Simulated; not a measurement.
# Charge state 0 of C_Si in SiC (F-43m), part 2 of 2

Aim: the structure, spin and electronic states of C_Si in SiC (F-43m) with charge 0. The model is a cell of 54 host atoms with 1 Si taken out and 1 C put in.

Plane-wave PAW DFT, r2SCAN; relaxation and single points of a defect supercell.

So far. Step 2 (Relaxation, r2SCAN): Among the atoms that came to bonding distance: C18–C35 1.70 Å (from 1.89); C30–C35 1.70 Å (from 1.89); C34–C35 1.70 Å (from 1.89).

### 3. Single point

Level of this step: plane-wave PAW DFT, r2SCAN; single point of a neutral defect supercell on the structure relaxed with r2SCAN.

This run also reports how far each state near the gap is spread.

The input, q0.point/input.yaml:

```yaml
crystal:
  checkpoint: "../q0.relax.run"
  host: checkpoint
basis:
  ecutwfc: 500
  xc_grid: 2
hamiltonian:
  xc: r2scan
kpoints:
  mp_grid: { grid: [2, 2, 2], shift: [0.5, 0.5, 0.5] }
scf:
  occupations: { method: fixed }
  max_iter: 60
output:
  forces: true
  eigenvalues: true
  charged_corrections:
    epsilon: 7.01
    static_epsilon: 10.34
    defect_position: [0.333333, 0.666667, 0.666667]
  eigenstates: { localisation: true }
  populations: true
  band_densities: [{ bands: [v1, v1] }, { bands: [c1, c1] }]
  write_density: true
  write_potential: true
  volumetric_format: npy
checkpoint:
  read: "../q0.relax.run"
  write: "../q0.point.run"
  compress: false
  write_wavefunctions: false
  write_every: 100000
```

Run with:

```
dft run input.yaml --threads 4 --pin off --max-ram 7536MiB --backend cpu --events-out ev --progress --plain --runs-dir out
```

Numbers of over 12 decimals in the logs are rounded to 6 here.

The program printed:

```text
[...]
Warning: at least one further symmetry operation maps every atom of the structure, as the run holds it, onto an atom to within 2.05e-5 (fractional), and is not used: no operation is sought that the atoms, as the run holds them, miss by more than 2.00e-5, [...]
crystal.checkpoint: the structure is that of <dir>, a `relax` run, at its step 5: its result, under r2scan at a charge of 0 e; 54 atoms read, 0 with a starting moment; crystal.structure_sha256 for this input is
[...]
Crystal: 54 atoms, lattice volume = 558.130 Å³
Basis set: ecut = 500 eV, 14163 PW (Γ), exchange–correlation on 144×144×144 points (8 copies of the dense FFT grid, shifted against one another)
Bands: 162, of which v1, the nominal top of the filled ones, is band 108 counted from 1 (107 counted from 0)
Symmetry: 1 space group operations
[...]
k-points: 4 of 8 (time reversal used)
[...]
SCF iter   1: F=—  HF=-23674.509800 eV  |F-HF|=—  |Δ(HF+E_count)|=         —  Δρ=2.32e-6  dr2=2.53e-8  dr2_τ=5.17e-10  ethr=3.72e-11  ⟨swp⟩=3.0  Hψ=1521  notcnv=0
[...]
SCF iter   2: F=-23674.509800 eV  HF=-23674.509800 eV  |F-HF|=6.21e-9  |Δ(HF+E_count)|=   1.05e-8  Δρ=1.49e-6  dr2=1.06e-8  dr2_τ=1.92e-10  ethr=1.17e-11  ⟨swp⟩=7.0  Hψ=3037  notcnv=0
SCF 1 converged in 2 iterations: F = -23674.509800 eV  dr2 = 1.06e-8
[...]
SCF converged after 2 iterations
Free energy (F): -23674.509800 eV
[...]
Internal energy: -23674.509800 eV  (E = F + TS)
E sigma→0 (E₀):  -23674.509800 eV
Fermi energy:    9.183193 eV
[...]
--- Forces (eV/Å), atoms counted from 1 ---
  atom   1  Si    -0.00134895    -0.00009287     0.00000636
  atom   2  C      0.00051021    -0.00091878    -0.00063781
  [... 2 atoms left out ...]
  atom   5  Si     0.00257568    -0.00157143    -0.00165407
  [... 12 atoms left out ...]
  atom  18  C     -0.00267478     0.00184823     0.00161431
  [... 2 atoms left out ...]
  atom  21  Si    -0.00231167    -0.00124266     0.00120256
  [... 1 atom left out ...]
  atom  23  Si     0.00247862     0.00090300     0.00157625
  [... 6 atoms left out ...]
  atom  30  C      0.00210622    -0.00095423     0.00404079
  [... 2 atoms left out ...]
  atom  33  Si    -0.00112449    -0.00140970     0.00241500
  atom  34  C      0.00143978     0.00420584    -0.00220587
  atom  35  C      0.00202529    -0.00117744    -0.00020125
  atom  36  C     -0.00469203    -0.00147732    -0.00229358
  [... 14 atoms left out ...]
  atom  51  Si    -0.00108070    -0.00215705     0.00160918
  [... 3 atoms left out ...]
  max |Σ_I F_I| component: 2.14e-3 eV/Å
--- Band table (eV) ---
[...]
[... further k-points left out ...]
--- Löwdin populations: 54 sites ---
  site symbol       q [e]
     0     Si      2.8957
     1      C      5.0205
  [... 2 atoms left out ...]
     4     Si      2.9264
  [... 12 atoms left out ...]
    17      C      4.7259
  [... 2 atoms left out ...]
    20     Si      2.9264
  [... 1 atom left out ...]
    22     Si      2.9266
  [... 6 atoms left out ...]
    29      C      4.7259
  [... 2 atoms left out ...]
    32     Si      2.9265
    33      C      4.7259
    34      C      3.8971
    35      C      4.7266
  [... 14 atoms left out ...]
    50     Si      2.9265
  [... 3 atoms left out ...]
  spilling = 0.009916 (of n_electrons = 216.000000)
--- Band densities, each state counted as filled ---
  window                                       electrons  max residual (eV)  cut levels
  bands: [v1, v1]                               2.000000             2.9e-9           1
  bands: [c1, c1]                               2.000000             1.7e-5           0
```

The job ended after 25 s (4 threads of Arm Neoverse V1, shared host; peak memory 2.4 GiB; 96 s of CPU time).

States next to the filling edge at the first k-point, on the run's own zero (eigenstates.tsv). The participation number counts the atoms that a state is spread over, of 54; bands count from 0.

```csv
spin,band,energy (eV),occupation,participation,largest share on,share
both,102,8.435,2.00,37.2,C34,0.04
both,103,8.535,2.00,40.3,C18,0.04
both,104,8.641,2.00,39.9,C36,0.05
both,105,8.641,2.00,39.9,C36,0.05
both,106,9.183,2.00,40.2,C36,0.04
both,107,9.183,2.00,40.2,C36,0.04
both,108,12.038,0.00,49.0,C35,0.03
both,109,12.105,0.00,49.8,Si5,0.03
both,110,12.105,0.00,49.8,Si13,0.03
both,111,12.355,0.00,36.4,C35,0.08
both,112,12.874,0.00,50.9,Si5,0.03
```

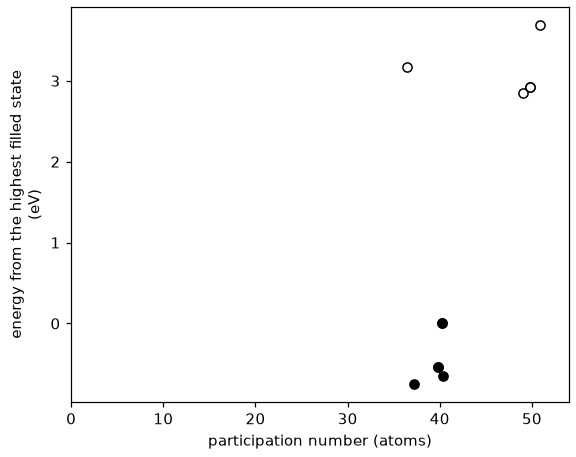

States next to the filling edge at the first k-point: energy against spread. Filled marks are occupied, open marks empty.

Under r2SCAN at the first k-point of a 2×2×2 shifted mesh, the highest filled state is spread over 40 of 54 atoms, and the lowest empty one, 2.85 eV above it, is spread over 49 of 54 atoms.

Löwdin populations of the atoms near the centre, and their excess over far atoms of the same element, which can also hold differences between inequivalent host sites (the log counts sites from 0):

```
atom  distance from the centre (Å)  electrons  excess
 C35                          0.01      3.897  -1.115
 C34                          1.70      4.726  -0.287
 C36                          1.70      4.727  -0.286
 C18                          1.70      4.726  -0.287
 C30                          1.71      4.726  -0.287
Si21                          3.04      2.926   0.028
Si51                          3.04      2.926   0.028
Si33                          3.04      2.927   0.028
```

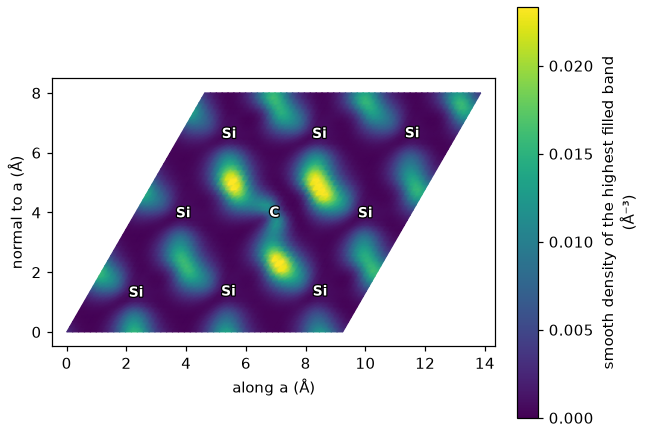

Smooth density of the highest filled band in the ac plane at fractional y = 0.667, through the centre, with atoms of Si and C within 0.45 Å of it.

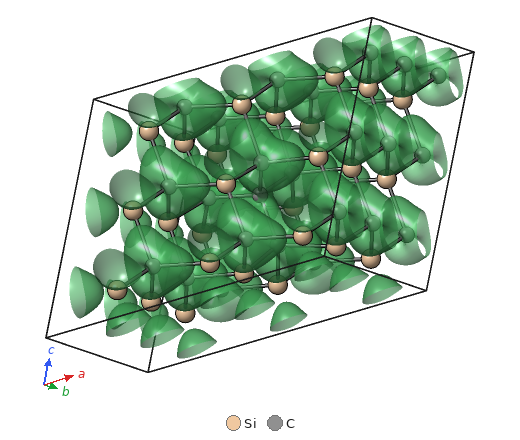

Surface of smooth density of the highest filled band = 0.0058 Å⁻³, which holds about 70 % of the integral of its size.

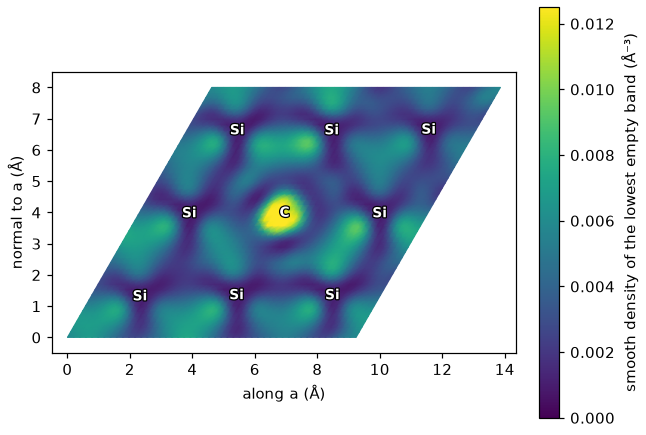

Smooth density of the lowest empty band in the ac plane at fractional y = 0.667, through the centre, with atoms of Si and C within 0.45 Å of it.

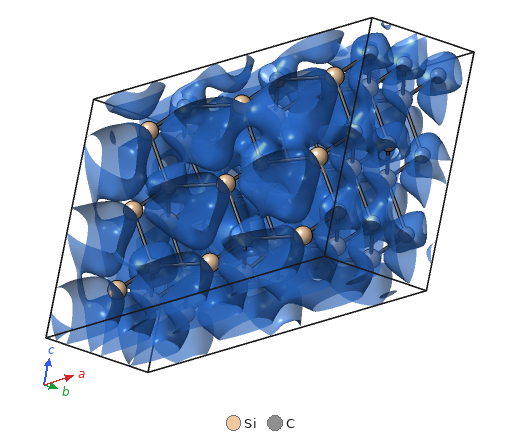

Surface of smooth density of the lowest empty band = 0.0036 Å⁻³, which holds about 70 % of the integral of its size.

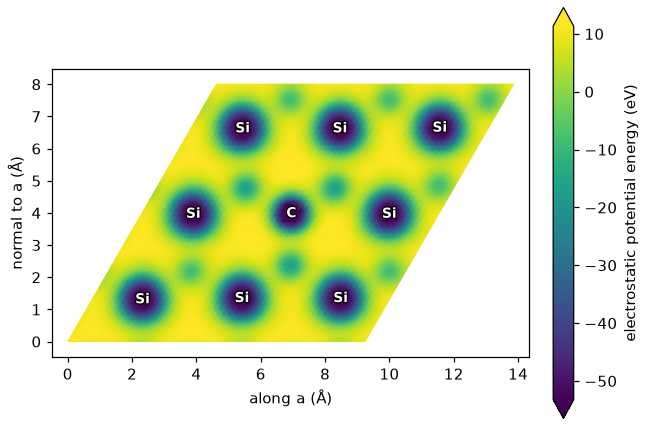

Electrostatic potential energy in the ac plane at fractional y = 0.667, through the centre, with atoms of Si and C within 0.45 Å of it. With pseudopotentials it is smooth inside the atoms' cores, unlike the true potential.

From the caveats of place-levels on the r2SCAN run of this state at a 2×2×2 shifted mesh, each cut to its opening words:

- charge 0: its alignment with the host at atomic sites is doubtful: the mean over the far sites moves by -0.1653 eV from their farther parts to their nearer, more than [...]

### 4. Outcome

```
charge                                                                 : 0
total moment                                                           : none, the run has no spin polarisation
energy gained in the first finished relaxation of this state as set up : 2.85 eV, from the randomly displaced start
largest displacement from the ideal sites                              : 0.18 Å
neighbours of C35                                                      : C 1.70, C 1.70, C 1.70, C 1.70, Si 3.05, Si 3.05, Si 3.05, Si 3.05, Si 3.05, Si 3.05, Si 3.05, Si 3.05, Si 3.05, Si 3.05 Å
move of C35 off its site                                               : 0.00 Å
highest filled state at the first k-point                              : spread over 40 of 54 atoms
lowest empty state at the first k-point                                : 2.85 eV above it, spread over 49 of 54 atoms
```

What this shows: At charge 0 the cell relaxes by 2.85 eV from its start (a figure that depends in part on that start) in its first finished relaxation; after the last one (r2SCAN) atoms stand up to 0.18 Å from the ideal sites; at the first k-point the highest filled state is spread over 40 of 54 atoms and the lowest empty one lies 2.85 eV above it. place-levels (r2SCAN) holds charge 0 at 0 μB, and puts (+1/0) at -0.02 eV (with band filling) (no change of the lowest state) and (0/−1) at 1.76 eV (with band filling) (no change of the lowest state) above the valence top, with a gap of 1.71 eV. The energy fell by 2.849 eV from the randomly displaced start; against the sites as typed, C18 ends farthest off, by 0.18 Å, once the mean shift is taken out. Keep in mind: r2SCAN makes the gap too small and tends to spread out bound carriers.

[Logs are printed without paths, hosts, clocks, repeated set-up lines and the standing remarks that a program may print on its own settings, such as how far it seeks lower states.]

[Hosts, paths, dates, database ids (printed as entryN), source tags and the programs' standing remarks are cut or masked in the printed files.]

[A defect's name tells the site on which it was built; relaxed atoms can leave that site.]

[For some hosts the program warned that the k-mesh of the response run may be too coarse for force constants and the static dielectric constant; such warnings are not shown here.]
